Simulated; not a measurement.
## Single-point calculation of C2H6F3SiZn

- system: C2H6F3SiZn, multiplicity 2
- method: UKS PBE0-D4/def2-TZVPP

The geometry is the product side of a reaction. The reaction was set up to form H1–Si5 and to break H1–C2 (atoms counted from 1 in the order of the input); sticks are drawn by distance alone. The geometry comes from this level: PBE0-D4/def2-TZVP.

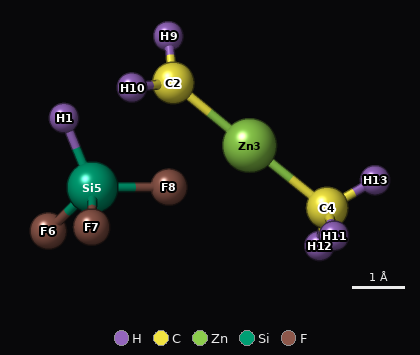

The structure (ball-and-stick view, seen at a tilt; atoms are numbered from 1 in the order of the input). Sticks mark near contacts.

The input:
```yaml
crystal:
  periodic: [false, false, false]
  atoms:
    - {symbol: H, position_ang: [1.903938, -0.851318, 2.069875]}
    - {symbol: C, position_ang: [-0.462047, -1.772517, 0.521163]}
    - {symbol: Zn, position_ang: [-0.951569, -0.500914, -0.829515]}
    - {symbol: C, position_ang: [-1.469256, 0.764835, -2.196992]}
    - {symbol: Si, position_ang: [1.650557, 0.513681, 1.622276]}
    - {symbol: F, position_ang: [2.731348, 1.483818, 2.233774]}
    - {symbol: F, position_ang: [0.238268, 1.043414, 2.076419]}
    - {symbol: F, position_ang: [1.745626, 0.653699, 0.052165]}
    - {symbol: H, position_ang: [0.268552, -2.567004, 0.372943]}
    - {symbol: H, position_ang: [-0.940665, -1.835900, 1.497630]}
    - {symbol: H, position_ang: [-2.478627, 1.145920, -2.022882]}
    - {symbol: H, position_ang: [-0.784344, 1.616359, -2.208083]}
    - {symbol: H, position_ang: [-1.451581, 0.305930, -3.188773]}
basis:
  gaussian: {orbitals: def2-TZVPP}
magnetization: {spin_polarized: true, initial_magnetization: 1}
hamiltonian: {xc: pbe0, dispersion: d4}
output: {orbitals: {seedname: orbitals}}
```

Machine: 4 CPU threads and a GPU, shared host.

Run as:
```bash
dft run in.yaml --threads 4 --pin off --events-out ev --progress --plain --max-ram 66560MiB --backend cuda --devices 0, --max-vram 37GiB
```

Output:
```
Functional definition: PBE0
  name "PBE0"
  cite "Adamo & Barone, J. Chem. Phys. 110, 6158 (1999) doi:10.1063/1.478522"
  cite "Perdew, Burke & Ernzerhof, Phys. Rev. Lett. 77, 3865 (1996) doi:10.1103/PhysRevLett.77.3865"
  parent pbe
  parameter a = 0.25
  parameter kappa = 0.804
  parameter beta = 0.06672455060314922
  exchange = (1 - a)*pbe_x(kappa = kappa, mu = beta*pi^2/3) + a*exact_x
  correlation = pbe_c(beta = beta)
2057 factors; their error is unknown
mean field evaluation 1: about -66594.0964 eV, gradient 6.4e1 eV
mean field evaluation 2: about -66583.0901 eV, gradient 9.4e1 eV
mean field evaluation 4: about -66607.6699 eV, gradient 4.4e0 eV
mean field evaluation 8: about -66607.7160 eV, gradient 2.7e-1 eV
mean field evaluation 16: about -66607.8398 eV, gradient 1.0e-3 eV
mean field -66607.83984227 eV, -2447.7929657879 hartree, gradient 6.1e-5 eV, S^2 0.754743; 0 other end points of the search recorded, 0 dependent functions left out
reference -66607.83988130 eV, -2447.7929672224 hartree; 45, 44 occupied and 300, 301 virtual orbitals, 2057 factors
Total energy: -66608.07507619 eV, -2447.8016104751 hartree
```

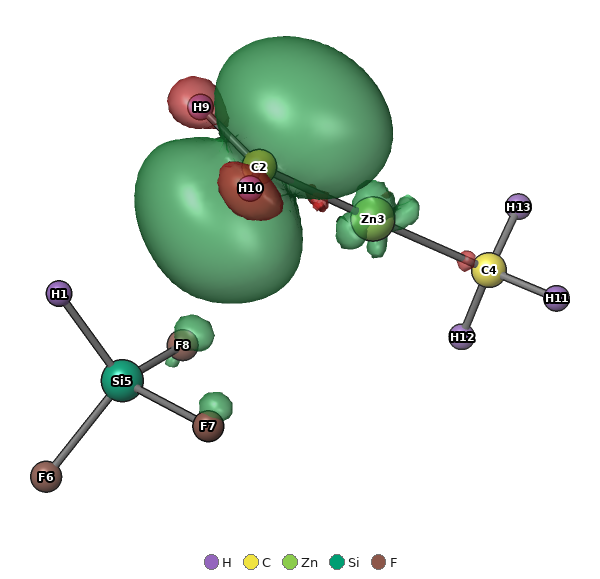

Isosurfaces of the spin density at +0.015 (green) and −0.015 e/Å³ (red), seen at a tilt. The unpaired spin (1 electron) lies mostly on C2 (about 0.8) and Zn3 (about 0.1), in electrons by Hirshfeld's partition.

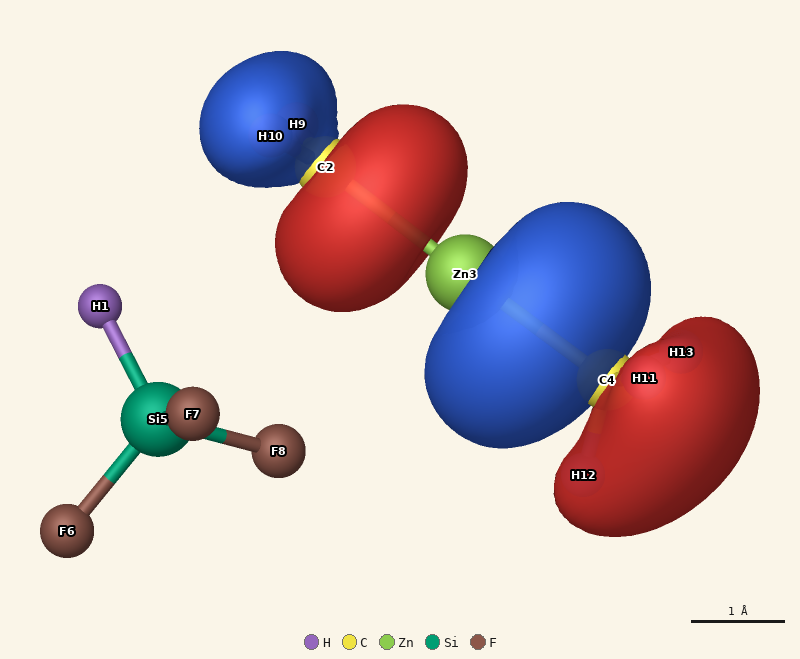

The HOMO (β) at ±0.08 Å⁻³ᐟ² (blue and red are the two phases), seen face on. Its weight (Hirshfeld) is mainly on C4 (40 %), C2 (20 %) and Zn3 (20 %). Its energy is −7.56 eV.

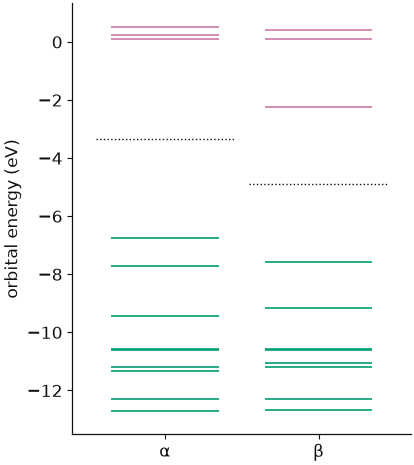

Orbital energies near the frontier for α and β spins; the dotted line parts filled from empty levels, and levels within 0.02 eV of each other stand side by side. α: highest filled −6.74 eV, lowest empty 0.09 eV, 6.83 eV apart; β: highest filled −7.56 eV, lowest empty −2.23 eV, 5.33 eV apart.

Summary:

```json
{"quantity": "outcome", "value": "converged"}
{"quantity": "total energy", "value": "−66608.0751 eV"}
{"quantity": "mean-field energy", "value": "−66607.8399 eV"}
{"quantity": "dispersion energy", "value": "−0.2352 eV"}
{"quantity": "⟨S²⟩", "value": "0.755"}
{"quantity": "SCF solution under orbital rotations", "value": "stable"}
{"quantity": "HOMO (either spin)", "value": "−6.74 eV"}
{"quantity": "LUMO (either spin)", "value": "−2.23 eV"}
{"quantity": "wall time", "value": "9 s (CPU time 10 s)"}
{"quantity": "peak memory", "value": "0.95 GiB"}
```

Hardware: one NVIDIA H100 GPU, with 4 threads of AMD EPYC 7R13. The machine and GPU were shared with other jobs. The program was a development build.
